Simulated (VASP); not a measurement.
**LaB6: the relaxed cell at several levels**

How close do the usual functionals, with and without dispersion, come to the cell of LaB6? The levels: PBE, LDA, r2SCAN and PBE + D3(BJ). The start is a cell from a database of measured crystal structures.

Program: VASP 6.6.1. Level of theory: PBE; plane waves and PAW (La, B), in the first sound run; inputs show where later runs differ. Results are calculated unless marked as measured.

**Measured values to reproduce.**

For LaB6, cubic hexaboride (NIST SRM 660b reference powder, 300 K), “Magnetostriction of AlFe2B2 in High Magnetic Fields” (2020, arxiv:2008.00057) gives, by powder XRD, LeBail fit: lattice constant a (a at zero magnetic field) 4.157 ± 0.0001 Å [LaB6 is also the reference standard used to calibrate the diffraction geometry, so the …].

This is a report of a sequence of runs, with most program output left out.

## 1. Set-up

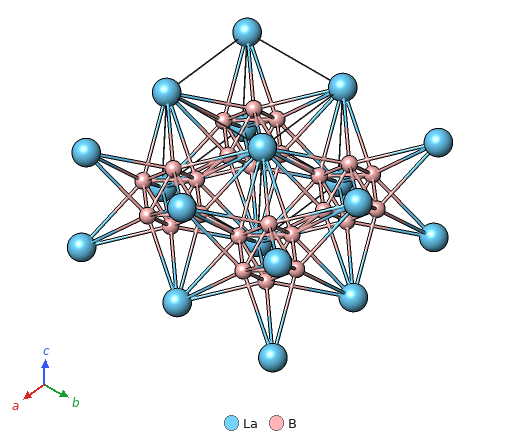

Start, viewed from a free direction; lanthanum blue, boron pink. 2×2×1 cells are drawn. Some periodic images of atoms are drawn too.

## 2. Relaxation with PBE

Properties are meant for the cell that this level of theory prefers, so cell and atoms are relaxed first (ISIF = 3) until forces and stress are small; EDIFFG sets the threshold. PBE, the usual starting point, adds the gradient of the density.

INCAR

```
SYSTEM = LaB6
PREC = Accurate
ENCUT = 520
EDIFF = 1E-06
NELM = 100
ISMEAR = -1
SIGMA = 0.05
LREAL = .FALSE.
ALGO = Normal
GGA = PE
NBANDS = 21
LASPH = .TRUE.
LORBIT = 11
LWAVE = .FALSE.
LCHARG = .FALSE.
KPAR = 2
IBRION = 2
NSW = 60
ISIF = 3
EDIFFG = -0.01
```

POSCAR

```
LaB6
1.0
    4.1570600000      0.0000000000      0.0000000000
    0.0000000000      4.1570600000      0.0000000000
    0.0000000000      0.0000000000      4.1570600000
La B
1 6
Direct
    0.0000000000      0.0000000000      0.0000000000
    0.1985300000      0.5000000000      0.5000000000
    0.5000000000      0.1985300000      0.5000000000
    0.8014700000      0.5000000000      0.5000000000
    0.5000000000      0.8014700000      0.5000000000
    0.5000000000      0.5000000000      0.1985300000
    0.5000000000      0.5000000000      0.8014700000
```

KPOINTS

```
Automatic mesh
0
Gamma
7 7 7
0 0 0
```

Potentials, in the order of the species: La and B (PBE family, release 64).

Command:

```bash
$ mpirun -np 2 vasp_std
```

Elapsed: 28 s, on 2 MPI ranks of Intel Xeon 6975P-C (Granite Rapids), shared host; peak memory 0.38 GiB; 50 s of CPU time.

This run has no spin polarisation. Its electron count is odd, so without a moment it is a metal by construction. The run keeps the 48 symmetry operations of its start, so it cannot find a distortion of lower symmetry.

Step by step:

```
step  energy less that of the first step (eV)  largest force (eV/Å)  pressure (GPa)  volume (Å³)
   1                                   0.0000                0.3108           -0.52        71.84
   2                                   0.0155                0.6424            1.15        71.49
   3                                  -0.0048                0.0000           -0.02        71.73
```

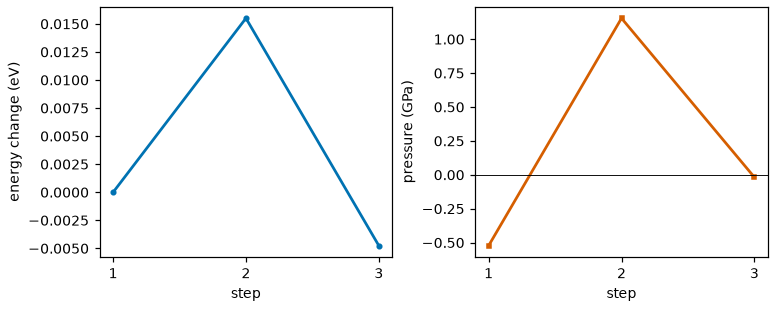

Energy and pressure along the relaxation.

```
conventional cell, symmetrised  before  after  change
                         a (Å)   4.157  4.155  -0.1 %
                         b (Å)   4.157  4.155  -0.1 %
                         c (Å)   4.157  4.155  -0.1 %
              volume (Å³/atom)   10.26  10.25  -0.2 %
```

Final coordinates:

```
La B
1.0
     4.15487    0.00000    0.00000
     0.00000    4.15487    0.00000
     0.00000    0.00000    4.15487
La B
1 6
Direct
  0.00000 0.00000 0.00000
  0.19971 0.50000 0.50000
  0.50000 0.19971 0.50000
  0.80029 0.50000 0.50000
  0.50000 0.80029 0.50000
  0.50000 0.50000 0.19971
  0.50000 0.50000 0.80029
```

This step gave:

| Item | Value |
| --- | --- |
| electrons | 29 |
| bands | 21 |
| irreducible k-points | 20 |
| symmetry operations | 48 |
| free energy (TOTEN) | -49.03 eV |
| energy at zero smearing | -49.03 eV |
| Fermi energy | 8.598 eV |
| pressure | -0.01740 GPa |
| metallic | yes |
| SCF cycles over all ionic steps | 29 |

It ends with forces under 0.001 eV/Å and a pressure of -0.02 GPa. The volume lies -0.2 % from that of the database's start, which holds the thermal and zero-point expansion of its experiment. The conventional cell has a = 4.155 Å.

## 3. Relaxation with LDA

This step: LDA; plane waves and PAW (La, B) (VASP 6.6.1).

LDA, the lowest rung, knows the local density alone.

Edit INCAR of step 2 so:

```diff
@@ -9,3 +9,3 @@
 ALGO = Normal
-GGA = PE
+GGA = CA
 NBANDS = 21
```

POSCAR is that of step 2.

KPOINTS is that of step 2.

Command:

```bash
$ mpirun -np 2 vasp_std
```

The job ended after 50 s (2 MPI ranks; peak memory 0.34 GiB).

The PAW data sets were made with PBE, though LDA sets exist; this is a small mismatch.

Step by step:

```
step  energy less that of the first step (eV)  largest force (eV/Å)  pressure (GPa)  volume (Å³)
   1                                   0.0000                0.4500           -7.06        71.84
   2                                   0.0310                1.2704            6.72        67.24
   3                                  -0.0626                0.2572           -1.21        69.70
   4                                  -0.0628                0.3034            1.06        68.67
   5                                  -0.0686                0.0188           -0.12        69.17
   6                                  -0.0686                0.0132           -0.15        69.18
   7                                  -0.0686                0.0162            0.11        69.09
   8                                  -0.0686                0.0028            0.00        69.13
```

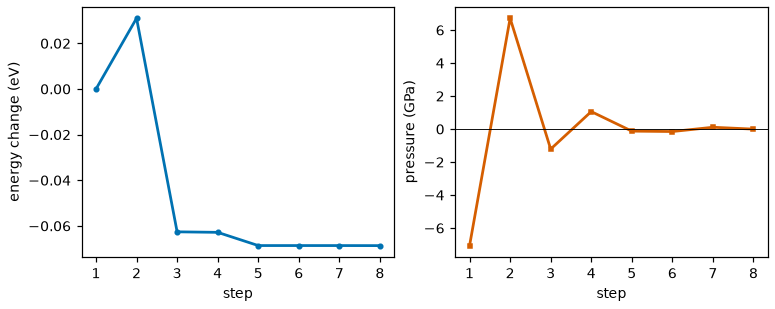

Energy and pressure along the relaxation.

```
conventional cell, symmetrised  before  after  change
                         a (Å)   4.157  4.104  -1.3 %
                         b (Å)   4.157  4.104  -1.3 %
                         c (Å)   4.157  4.104  -1.3 %
              volume (Å³/atom)   10.26   9.88  -3.8 %
```

The relaxed structure:

```xyz
7
Lattice="4.1042 0.0000 0.0000 0.0000 4.1042 0.0000 0.0000 0.0000 4.1042" Properties=species:S:1:pos:R:3 pbc="T T T"
La    0.0000    0.0000    0.0000
B     0.8199    2.0521    2.0521
B     2.0521    0.8199    2.0521
B     3.2843    2.0521    2.0521
B     2.0521    3.2843    2.0521
B     2.0521    2.0521    0.8199
B     2.0521    2.0521    3.2843
```

This step gave:

| Item | Value |
| --- | --- |
| free energy (TOTEN) | -53.6688 eV |
| energy at zero smearing | -53.6611 eV |
| Fermi energy | 8.675 eV |
| pressure | -3.60e-4 GPa |
| SCF cycles over all ionic steps | 66 |

It ends at 9.876 Å³/atom, -3.8 % from the start, with 0.00 GPa left. The conventional cell has a = 4.104 Å.

## 4. Relaxation with r2SCAN

This step: r2SCAN; plane waves and PAW (La, B) (VASP 6.6.1).

r2SCAN adds the kinetic-energy density, costs more than a GGA and is run with LASPH.

Edit INCAR of step 3 so:

```diff
@@ -9,5 +9,5 @@
 ALGO = Normal
-GGA = CA
+METAGGA = R2SCAN
+LASPH = .TRUE.
 NBANDS = 21
-LASPH = .TRUE.
 LORBIT = 11
```

POSCAR is that of step 3.

KPOINTS is that of step 3.

Command:

```bash
$ mpirun -np 2 vasp_std
```

Elapsed: 88 s, on 2 MPI ranks; peak memory 0.39 GiB.

The PAW data sets were made with PBE, which is usual practice but a small mismatch for other functionals.

The steps of the relaxation:

```
step  energy less that of the first step (eV)  largest force (eV/Å)  pressure (GPa)  volume (Å³)
   1                                   0.0000                0.3686           -0.82        71.84
   2                                   0.0231                0.7857            1.58        71.29
   3                                  -0.0068                0.0028           -0.11        71.66
```

```
conventional cell, symmetrised  before  after  change
                         a (Å)   4.157  4.154  -0.1 %
                         b (Å)   4.157  4.154  -0.1 %
                         c (Å)   4.157  4.154  -0.1 %
              volume (Å³/atom)   10.26  10.24  -0.2 %
```

Final coordinates:

```cif
data_structure
_symmetry_space_group_name_H-M 'P 1'
_symmetry_Int_Tables_number 1
_cell_length_a 4.1536
_cell_length_b 4.1536
_cell_length_c 4.1536
_cell_angle_alpha 90.000
_cell_angle_beta 90.000
_cell_angle_gamma 90.000
_cell_volume 71.66
loop_
_atom_site_label
_atom_site_type_symbol
_atom_site_fract_x
_atom_site_fract_y
_atom_site_fract_z
_atom_site_occupancy
La1 La 0.00000 0.00000 0.00000 1
B2 B 0.19991 0.50000 0.50000 1
B3 B 0.50000 0.19991 0.50000 1
B4 B 0.80009 0.50000 0.50000 1
B5 B 0.50000 0.80009 0.50000 1
B6 B 0.50000 0.50000 0.19991 1
B7 B 0.50000 0.50000 0.80009 1
```

It ends at 10.24 Å³/atom, -0.2 % from the start, with -0.11 GPa left. The conventional cell has a = 4.154 Å.

## 5. Relaxation with PBE + D3(BJ)

This step: PBE with D3(BJ); plane waves and PAW (La, B) (VASP 6.6.1).

A dispersion term adds the long-range attraction that semilocal functionals lack. D3 with Becke-Johnson damping keeps a finite attraction at short range.

Edit INCAR of step 4 so:

```diff
@@ -9,5 +9,6 @@
 ALGO = Normal
-METAGGA = R2SCAN
+GGA = PE
+IVDW = 12
+NBANDS = 21
 LASPH = .TRUE.
-NBANDS = 21
 LORBIT = 11
```

POSCAR is that of step 4.

KPOINTS is that of step 4.

Command:

```bash
$ mpirun -np 2 vasp_std
```

Run time: 52 s. Hardware: 2 MPI ranks; peak memory 0.39 GiB.

Dispersion corrections of this kind ignore metallic screening and tend to overbind metals.

Step by step:

```
step  energy less that of the first step (eV)  largest force (eV/Å)  pressure (GPa)  volume (Å³)
   1                                   0.0000                0.3084           -4.47        71.84
   2                                   0.0139                0.8357            3.93        68.90
   3                                  -0.0254                0.1772           -0.91        70.50
   4                                  -0.0253                0.1950            0.86        69.71
   5                                  -0.0282                0.0049           -0.04        70.11
```

```
conventional cell, symmetrised  before  after  change
                         a (Å)   4.157  4.123  -0.8 %
                         b (Å)   4.157  4.123  -0.8 %
                         c (Å)   4.157  4.123  -0.8 %
              volume (Å³/atom)   10.26  10.02  -2.4 %
```

The relaxed structure:

```xyz
7
Lattice="4.1234 0.0000 0.0000 0.0000 4.1234 0.0000 0.0000 0.0000 4.1234" Properties=species:S:1:pos:R:3 pbc="T T T"
La    0.0000    0.0000    0.0000
B     0.8221    2.0617    2.0617
B     2.0617    0.8221    2.0617
B     3.3013    2.0617    2.0617
B     2.0617    3.3013    2.0617
B     2.0617    2.0617    0.8221
B     2.0617    2.0617    3.3013
```

It ends at 10.02 Å³/atom, -2.4 % from the start, with -0.04 GPa left. The conventional cell has a = 4.123 Å. Against plain PBE, the dispersion term moves a by -0.8 %.

## 6. The cells as a table

This step: relaxed cells at several levels; plane waves and PAW (VASP 6.6.1).

This step runs nothing: it gathers the runs above.

Lengths are those of the conventional cell; cost is the wall time of each run, as given at its step, times its ranks, without the set-up around it. Results by level, by row:

```
       level  volume (Å³/atom)  change from the start (%)  a (Å)  cost (core minutes)
         PBE             10.25                       -0.2  4.155                0.933
         LDA              9.88                       -3.8  4.104                 1.67
      r2SCAN             10.24                       -0.2  4.154                 2.93
PBE + D3(BJ)             10.02                       -2.4  4.123                 1.73
```

## 7. Outcome

* volume, PBE: 10.25 Å³/atom
* volume, LDA: 9.876 Å³/atom
* volume, r2SCAN: 10.24 Å³/atom
* volume, PBE + D3(BJ): 10.02 Å³/atom

What this shows: For LaB6 the levels give volumes between 9.876 Å³/atom (LDA) and 10.25 Å³/atom (PBE), a spread of 3.8 %, while the cost of the finished runs spans a factor of 3.1. Within 1 % of experiment on every length: PBE, r2SCAN and PBE + D3(BJ). The nearest, PBE, is among the cheap ones. Thermal and zero-point expansion, often some tenths of a per cent in length, bear on this order: with the measured lengths lowered by an assumed 0.4 % the nearest becomes r2SCAN. The costs hold the number of ionic steps as well as the price of the functional. Adding D3(BJ) to PBE changes the volume by -2.3 % (a by -0.8 %). Pairwise corrections of the D and TS kind ignore the screening in a metal, so they may overbind here. Within 0.02 Å all end in space group Pm-3m; the runs can't lower the symmetry of the start. Each is a single relaxation on the plane waves of the start cell, so larger changes of volume carry a basis-set error that was not tested here.

Calculation against experiment:

```
              quantity  measured             PBE             LDA          r2SCAN    PBE + D3(BJ)
lattice constant a (Å)     4.157  4.155 (-0.1 %)  4.104 (-1.3 %)  4.154 (-0.1 %)  4.123 (-0.8 %)
```

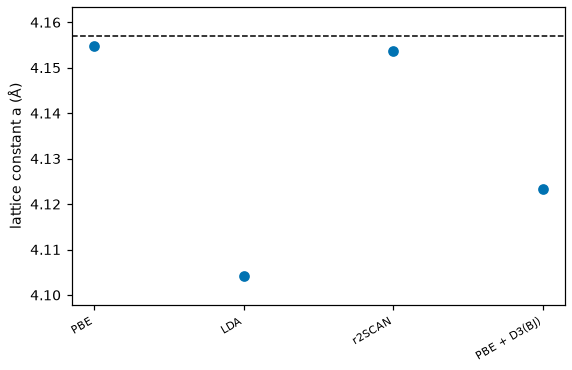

The lattice constant a by level; the dashed line is the measured value.

Measured values from arxiv:2008.00057 (2020).

How well it matches: For the lattice constant a, of the levels listed nearest comes PBE (-0.1 %, good agreement) and farthest LDA (-1.3 %, fair agreement). The grades are ours: good and fair within 0.7 and 1.5 % for the lattice constant a. Zero-point motion and thermal expansion (measured at up to 300 K) are not in the computed lattice constants.

[Lines on the potential files, build, host, timing and source positions are cut from VASP's logs without a mark.]

[Logs are printed without paths, hosts, clocks, repeated set-up lines and the standing remarks that a program may print on its own settings, such as how far it seeks lower states.]

[Hosts, paths, dates, database ids (printed as entryN), source tags and the programs' standing remarks are cut or masked in the printed files.]

[A measured line is paired with the nearest computed mode of its activity, which favours agreement.]

[In band tables of VASP the shares of atoms and orbitals are scaled to a sum of 1 inside the atoms' spheres.]
